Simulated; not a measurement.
# Atoms in Zr₃Si₂

Zr₃Si₂, tetragonal, space group P4/mbm (No. 127), a = 7.062 Å and c = 3.648 Å. Cell and atoms were relaxed with PBEsol.

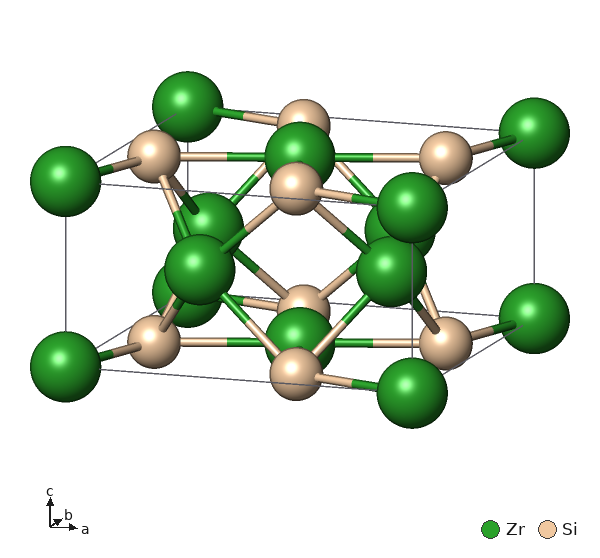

The picture shows more atoms than one cell owns: a corner is shared by eight cells, an edge by four and a face by two. That gives:

| element | place | drawn | share of each | atoms |
| --- | --- | --- | --- | --- |
| Zr | at a corner | 8 | 1/8 | 1 |
| Zr | on a face | 2 | 1/2 | 1 |
| Zr | inside | 4 | 1 | 4 |
| Si | on a face | 8 | 1/2 | 4 |

So the cell holds 6 Zr and 4 Si, which is two formula units of Zr₃Si₂.

Its volume is 181.97 Å³ and the atoms in it weigh 659.68 u, so the density is 659.68 × 1.6605 / 181.97 = 6.02 g/cm³.

Whether Zr₃Si₂ takes this structure at room conditions isn't tested here.

Measured cost: 79 s on 4 threads of Arm Neoverse V1, shared host (cell relaxation, PBEsol, Zr3Si2, 10 atoms, k-mesh 6×6×12, cutoff 420 eV).
